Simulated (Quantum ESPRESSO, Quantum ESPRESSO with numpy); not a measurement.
# CeO2: polar coupling, polarons and model mobilities

Aim: how strongly do carriers in CeO2 couple to the lattice, and what mobility can be expected? The cell was relaxed beforehand at this level; its volume lies 3.5 % over that of the starting entry.

Method: DFT PBE, scalar-relativistic, plane waves, SSSP efficiency pseudopotentials, in Quantum ESPRESSO 7.5.

## (1) Starting point

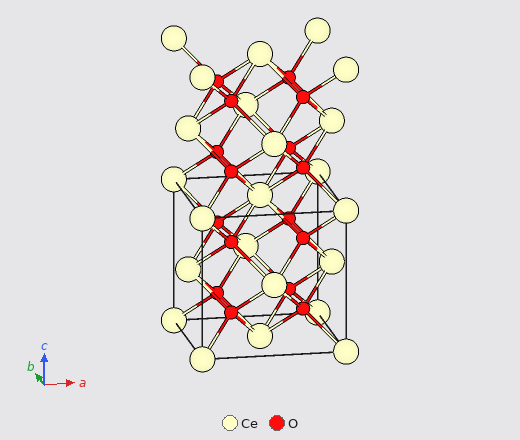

The cell as given, slightly off an axis (cerium light yellow, oxygen red). 1×1×2 cells are drawn. This picture shows the conventional cell, with its axes. Some periodic images of atoms are drawn too.

## (2) Ground state

The self-consistent density of the unstrained cell, on which its band runs build.

Contents of scf.in:

```
&CONTROL
  calculation = 'scf'
  prefix      = 'x'
  outdir      = './tmp'
  pseudo_dir  = './pseudo'
  tprnfor     = .true.
  tstress     = .true.
/
&SYSTEM
  ibrav       = 0
  nat         = 3
  ntyp        = 2
  ecutwfc     = 60.0
  ecutrho     = 480.0
  occupations = 'fixed'
  nbnd        = 14
/
&ELECTRONS
  conv_thr         = 1.0d-12
  mixing_beta      = 0.7
  electron_maxstep = 100
/
ATOMIC_SPECIES
 Ce    140.1160  Ce.upf
 O      15.9990  O.upf
CELL_PARAMETERS angstrom
     0.000000000    2.734459419    2.734459419
     2.734459419    0.000000000    2.734459419
     2.734459419    2.734459419    0.000000000
ATOMIC_POSITIONS crystal
 Ce     0.000000000   0.000000000   0.000000000
 O      0.250000000   0.250000000   0.250000000
 O      0.750000000   0.750000000   0.750000000
K_POINTS automatic
 8 8 8 0 0 0
```

Started as:

```console
> OMP_NUM_THREADS=1 mpirun -n 4 pw.x -nk 4 -in scf.in > scf.out
```

Log:

```text
Program PWSCF v.7.5

     This program is part of the open-source Quantum ESPRESSO suite
     for quantum simulation of materials; please cite
         "P. Giannozzi et al., J. Phys.:Condens. Matter 21 395502 (2009);
         "P. Giannozzi et al., J. Phys.:Condens. Matter 29 465901 (2017);
         "P. Giannozzi et al., J. Chem. Phys. 152 154105 (2020);
     in publications or presentations arising from this work. More details at

     file Ce.upf: wavefunction(s)  6S 0P 5D 0D 4F 0F renormalized
[...]
Total force =     0.000000     Total SCF correction =     0.000000

     Computing stress (Cartesian axis) and pressure

          total   stress  (Ry/bohr**3)                   (kbar)     P=       -0.26
[...]
-0.00000000  -0.00000178  -0.00000000           -0.00       -0.26       -0.00
  -0.00000000  -0.00000000  -0.00000178           -0.00       -0.00       -0.26

     Writing all to output data dir ./tmp/x.save/ :
     XML data file, charge density, pseudopotentials, collected wavefunctions

   JOB DONE.
[key lines of the parts left out:]
!    total energy              =    -565.84056998 Ry
convergence has been achieved in  73 iterations
```

Wall time 83 s (4 MPI ranks of Arm Neoverse V1, shared host); peak memory 0.2 GiB; 5.5 min of CPU time.

This step gave:

```
free energy                  : -7698.6532 eV
energy per atom              : -2566.2177 eV
volume per atom              : 13.63 Å³
pressure                     : -0.02600 GPa
gap on the ground-state mesh : 1.856 eV
```

At this level the gap is 1.86 eV on the k-mesh of the self-consistent run, which can miss the band edges.

## (3) Effective masses

The curvature is taken from levels at small steps around each extremum, in 13 directions and at two step lengths.

Contents of bands.in:

```
&CONTROL
  verbosity = 'high'
  calculation = 'bands'
  prefix      = 'x'
  outdir      = './tmp'
  pseudo_dir  = './pseudo'
/
&SYSTEM
  nbnd = 21
  ibrav       = 0
  nat         = 3
  ntyp        = 2
  ecutwfc     = 60.0
  ecutrho     = 480.0
  occupations = 'fixed'
/
&ELECTRONS
  diago_full_acc = .true.
  diago_thr_init = 1.0d-9
  conv_thr         = 1.0d-12
  mixing_beta      = 0.7
  electron_maxstep = 100
/
ATOMIC_SPECIES
 Ce    140.1160  Ce.upf
 O      15.9990  O.upf
CELL_PARAMETERS angstrom
     0.000000000    2.734459419    2.734459419
     2.734459419    0.000000000    2.734459419
     2.734459419    2.734459419    0.000000000
ATOMIC_POSITIONS crystal
 Ce     0.000000000   0.000000000   0.000000000
 O      0.250000000   0.250000000   0.250000000
 O      0.750000000   0.750000000   0.750000000
K_POINTS crystal
 159
   0.000000000  0.000000000 -0.500000000 1
   0.000000000  0.017408109 -0.482591891 1
   0.017408109  0.000000000 -0.482591891 1
   0.017408109  0.017408109 -0.500000000 1
   0.012309392  0.012309392 -0.475381216 1
  -0.012309392  0.012309392 -0.500000000 1
   0.012309392  0.024618784 -0.487690608 1
  -0.012309392  0.000000000 -0.487690608 1
      [... 151 more points cut here ...]
```

Started as:

```console
> OMP_NUM_THREADS=1 mpirun -n 4 pw.x -nk 4 -in bands.in > bands.out
```

Log:

```text
[banner, memory and clock lines left out]
Program PWSCF v.7.5

     file Ce.upf: wavefunction(s)  6S 0P 5D 0D 4F 0F renormalized
     file O.upf: wavefunction(s)  2P renormalized

     Atomic positions and unit cell read from directory:
     ./tmp/x.save/

     Message from routine setup:
     using ibrav=0 with symmetry is DISCOURAGED, use correct ibrav instead

     G-vector sticks info

     bravais-lattice index     =            0
     lattice parameter (alat)  =       7.3078  a.u.
     unit-cell volume          =     275.9568 (a.u.)^3
[...]
13.0924  13.0935  13.1653  17.1893  17.2017

          k =-0.3536-0.3289 0.3536 (  2150 PWs)   bands (ev):

[...]
13.0924  13.0935  13.1653  17.1893  17.2017

          k =-0.3536-0.3536 0.3782 (  2150 PWs)   bands (ev):

[...]
13.0924  13.0935  13.1653  17.1893  17.2017

     [... levels at further points cut ...]
          k = 0.0284-0.4073 0.3505 (  2168 PWs)   bands (ev):

   -21.8347  -7.3990  -6.8090  -4.4671  -2.9772  -2.5810   7.9364   8.1711
     8.4395   9.2299   9.2479  10.4541  12.4006  12.5309  12.6242  12.6803
    12.7620  12.8369  13.2092  16.6096  17.6516

     XML data file, pseudopotentials, collected wavefunctions
```

Wall time 28 s (4 MPI ranks); peak memory 0.17 GiB.

This step gave:

| Item | Value |
| --- | --- |
| gap | 1.847 eV |
| least direct gap at the extrema | 1.932 eV |

Principal masses from central differences at 0.008 and 0.03 1/Å; none where several bands meet, where no mass tensor could be fitted or where the gap at the point is too small for a parabola; 0.04 and 0.08 1/Å away from Γ, extrapolated to zero step, since the plane-wave count jumps with k. Band extrema:

```
      band     point  k1      k2       k3  valleys in the zone  degeneracy  E - E_VBM (eV)  direct gap there (eV)  m1 (m_e)  m2 (m_e)  m3 (m_e)  DOS mass of one valley (m_e)  conductivity mass (m_e)  non-parabolicity (1/eV)
conduction         L   0       0     -0.5                    4           1           1.847                  2.624      1.46      11.6      11.6                          5.79                     3.49                        -
conduction         X   0    -0.5     -0.5                    3           1           1.886                  2.458      2.68      2.68      9.75                          4.13                     3.54                        -
   valence  Γ-K 0.71   0  0.2679  -0.2679                   12           1               0                  1.932       1.1      1.43      2.09                          1.48                     1.43                        -
```

The refined gap is 1.847 eV, 9 meV under the value on the ground-state mesh, which misses an extremum. Spin–orbit coupling is left out, and with these heavy atoms it can move the edges and change the masses.

## (4) Deformation potentials

Levels of different cells share no zero. Differences between bands need none; single edges are taken against the potential at the nuclei and a deep semicore band.

This step: DFT PBE, scalar-relativistic, plane waves, SSSP efficiency pseudopotentials (Quantum ESPRESSO with numpy post-processing).

Numbers from this step:

* bulk modulus: 174.5 GPa
* conduction volume potential: -2.322 eV, from the electrostatic potential at the nuclei
* valence volume potential: 0.484 eV, from the electrostatic potential at the nuclei
* C11: 330.4 GPa
* C12: 95.9 GPa
* C44: 49.2 GPa
* Ξu of the L valleys: -0.762 eV, Herring-Vogt Xi_u of that conduction valley
* Ξu of the X valleys: 0.849 eV, Herring-Vogt Xi_u of that conduction valley
* effective acoustic potentials: 2.39 eV, electrons, as the scattering model takes them: the volume part, with a shear part where a uniaxial potential or b and d were obtained; below cubic symmetry the r.m.s. over the strain directions that were run, each counted once
* volume deformation potential of the gap: -2.805 eV, dE_gap/dlnV
* pressure coefficient of the gap: 16.1 meV/GPa

Central differences at +-0.01; hydro per unit volume strain; trig: xy = yz = xz; mean over a degenerate set; potential at the nuclei: smooth potential under a Gaussian of 0.2 Å, mean over atoms; neither reference gives absolute potentials. Deformation, by row:

```
strain        band     point  kx (Å⁻¹)  ky (Å⁻¹)  kz (Å⁻¹)  dE/d(strain), from the electrostatic potential at the nuclei (eV)  the same from the deepest semicore band (eV)  lowest branch less the mean (eV)  highest branch less the mean (eV)
 hydro  conduction         L     0.574    -0.574     0.574                                                             -2.322                                             -                                 -                                  -
 hydro  conduction         X    -1.149         0         0                                                             -2.356                                             -                                 -                                  -
 hydro     valence  Γ-K 0.71         0     0.616    -0.616                                                              0.484                                             -                                 -                                  -
    zz  conduction         L     0.574    -0.574     0.574                                                             -2.318                                             -                                 -                                  -
    zz  conduction         X    -1.149         0         0                                                             -2.635                                             -                                 -                                  -
    zz  conduction         X         0         0    -1.149                                                             -1.787                                             -                                 -                                  -
    zz     valence  Γ-K 0.71         0     0.616    -0.616                                                              1.209                                             -                                 -                                  -
    zz     valence  Γ-K 0.71     0.616    -0.616         0                                                             -0.974                                             -                                 -                                  -
  trig  conduction         L     0.574    -0.574     0.574                                                              0.506                                           0.5                                 -                                  -
  trig  conduction         L     0.574     0.574    -0.574                                                              0.507                                           0.5                                 -                                  -
  trig  conduction         L    -0.574    -0.574    -0.574                                                             -1.524                                        -1.531                                 -                                  -
  trig  conduction         X    -1.149         0         0                                                              0.031                                         0.024                                 -                                  -
  trig     valence  Γ-K 0.71         0     0.616    -0.616                                                               0.09                                         0.083                                 -                                  -
  trig     valence  Γ-K 0.71    -0.616         0    -0.616                                                             -0.109                                        -0.116                                 -                                  -
```

One per cent more volume, by uniform scaling, moves the gap of 1.85 eV by -28 meV.

## (5) Linear response at Γ

The response to fields and displacements at Γ gives ε∞, the Born charges and the optical modes.

This step: DFT PBE, scalar-relativistic, plane waves, SSSP efficiency pseudopotentials (Quantum ESPRESSO 7.5).

Contents of ph.in:

```
phonons
&INPUTPH
  prefix = 'x'
  outdir = './tmp'
  fildyn = 'g.dyn'
  tr2_ph = 1.0d-16
  epsil  = .true.
/
0.000000000 0.000000000 0.000000000
```

scf.in is that of step 2.

Started as:

```console
> OMP_NUM_THREADS=1 mpirun -n 4 ph.x -nk 4 -in ph.in > ph.out
```

Log:

```text
[banner, memory and clock lines left out]
Program PHONON v.7.5

     ./tmp/x.save/

     file Ce.upf: wavefunction(s)  6S 0P 5D 0D 4F 0F renormalized
     file O.upf: wavefunction(s)  2P renormalized

     IMPORTANT: XC functional enforced from input :
     Exchange-correlation= PBE
                           (   1   4   3   4   0   0   0)
     Any further DFT definition will be discarded
     Please, verify this is what you really want

     G-vector sticks info

     Reading collected, re-writing distributed wavefunctions in ./tmp/

[...]
freq (    1) =       0.107269 [THz] =       3.578122 [cm-1]
     freq (    2) =       0.107269 [THz] =       3.578122 [cm-1]
     freq (    3) =       0.107269 [THz] =       3.578122 [cm-1]
[...]
freq (    8) =      12.506604 [THz] =     417.175393 [cm-1]
     freq (    9) =      12.506604 [THz] =     417.175393 [cm-1]
 **************************************************************************

     Mode symmetry, O_h (m-3m)  point group:

     freq (   1-   3) =          3.6  [cm-1]   --> T_1u G_15  G_4- I
     freq (   4-   6) =        257.2  [cm-1]   --> T_1u G_15  G_4- I
     freq (   7-   9) =        417.2  [cm-1]   --> T_2g G_25' G_5+ R
```

Wall time 5.5 min (4 MPI ranks); peak memory 0.32 GiB; 22 min of CPU time.

ε∞:

```
7.97 0.00 0.00
0.00 7.97 0.00
0.00 0.00 7.97
```

Born charge (rows field, columns displacement), before the sum rule (e), principal values of the symmetric part by kind of site:

```
atom  atoms with these values    low  middle   high   mean
 Ce1                        1   5.75    5.75   5.75   5.75
  O2                        2  -2.88   -2.88  -2.88  -2.88
```

In full for Ce1:

```
5.75 0.00 0.00
0.00 5.75 0.00
0.00 0.00 5.75
```

Normalised displacements of the dynamical-matrix file; no sum rule. Modes at Γ, with each element's share of the kinetic energy:

```
mode  frequency (cm⁻¹)           symmetry  Ce %  O %
   1               3.6   T_1u G_15 G_4- I    81   19
   2               3.6   T_1u G_15 G_4- I    81   19
   3               3.6   T_1u G_15 G_4- I    81   19
   4             257.2   T_1u G_15 G_4- I    19   81
   5             257.2   T_1u G_15 G_4- I    19   81
   6             257.2   T_1u G_15 G_4- I    19   81
   7             417.2  T_2g G_25' G_5+ R     0  100
   8             417.2  T_2g G_25' G_5+ R     0  100
   9             417.2  T_2g G_25' G_5+ R     0  100
```

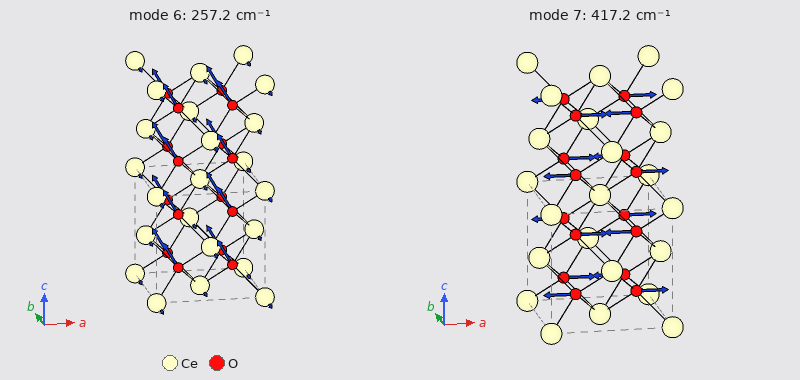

Displacement patterns of modes 6 and 7 at Γ; arrows are exaggerated. 1×1×2 conventional cells are drawn. Some periodic images of atoms are drawn too.

## (6) Modes, infrared intensities and the static constant

The dynamical matrix is diagonalised with the sum rule, and the modes' dipoles give the ionic part of the static constant.

Contents of dynmat.in:

```
&INPUT
  fildyn = 'g.dyn'
  asr    = 'simple'
  fileig = 'dynmat.eig'
  lperm  = .true.
/
```

Started as:

```console
> dynmat.x -in dynmat.in > dynmat.out
```

Log:

```text
[banner, memory and clock lines left out]
Program DYNMAT v.7.5

     Reading Dynamical Matrix from file g.dyn
     ...Force constants read
     ...epsilon and Z* read
     A direction for q was not specified:TO-LO splitting will be absent

     Polarizability (A^3 units)
     multiply by 0.300786 for Clausius-Mossotti correction
        22.693904   -0.000000    0.000000
        -0.000000   22.693904   -0.000000
        -0.000000   -0.000000   22.693904

     IR activities are in (D/A)^2/amu units

# mode   [cm-1]    [THz]      IR
    1      0.00    0.0000    0.0000
[...]
... with zone-center polar mode contributions
[...]
0.000000   31.102283    0.000000
        -0.000000    0.000000   31.102283

00    -0.000000   0.000000   )
 (  0.000000   0.000000     0.000000   0.000000    -0.707107   0.000000   )
 ( -0.000000   0.000000    -0.000000   0.000000     0.707107   0.000000   )
     freq (    9) =      12.504148 [THz] =     417.093474 [cm-1]
 (  0.000000   0.000000     0.000000   0.000000    -0.000000   0.000000   )
 ( -0.143965   0.000000    -0.692296   0.000000    -0.000000   0.000000   )
 (  0.143965   0.000000     0.692296   0.000000     0.000000   0.000000   )
 **************************************************************************
```

Run time: 0.45 s. Hardware: 1 thread; peak memory 0.32 GiB.

Unit eigenvectors of the mass-weighted matrix after the sum rule; no LO-TO term. The modes at Γ (shares of kinetic energy by element, %):

```
mode  frequency (cm⁻¹)           symmetry  Ce %  O %
   1               0.0   T_1u G_15 G_4- I    81   19
   2               0.0   T_1u G_15 G_4- I    81   19
   3               0.0   T_1u G_15 G_4- I    81   19
   4             257.0   T_1u G_15 G_4- I    19   81
   5             257.0   T_1u G_15 G_4- I    19   81
   6             257.0   T_1u G_15 G_4- I    19   81
   7             417.1  T_2g G_25' G_5+ R     0  100
   8             417.1  T_2g G_25' G_5+ R     0  100
   9             417.1  T_2g G_25' G_5+ R     0  100
```

Each mode apart, no LO-TO term. Lines of the infrared spectrum (strongest = 100):

```
position (cm⁻¹)  lines merged              label  IR intensity, relative
            257             3   T_1u G_15 G_4- I                     100
            417             3  T_2g G_25' G_5+ R                     0.0
```

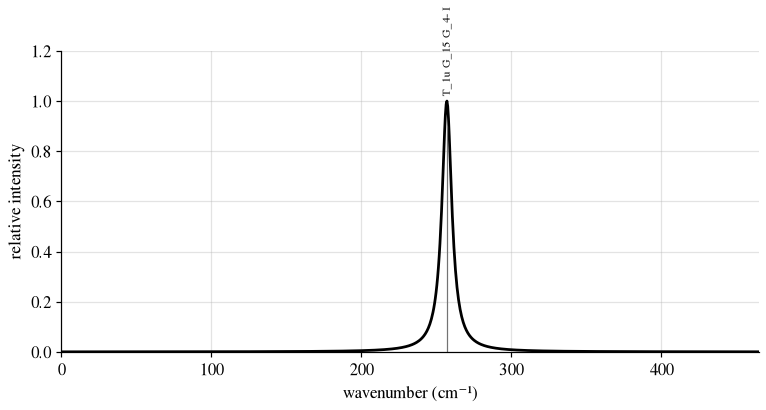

The infrared spectrum, broadened with Lorentzians of width 8 cm⁻¹; bars mark the lines.

ε₀ (ions relaxed, fixed cell):

```
31.10  0.00  0.00
 0.00 31.10  0.00
 0.00  0.00 31.10
```

[end of part 1 of 2]

[Launcher and loader lines and one remark on files are left out of these logs.]

[Logs are printed without paths, hosts, clocks, repeated set-up lines and the standing remarks that a program may print on its own settings, such as how far it seeks lower states.]

[Hosts, paths, dates, database ids (printed as entryN), source tags and the programs' standing remarks are cut or masked in the printed files.]
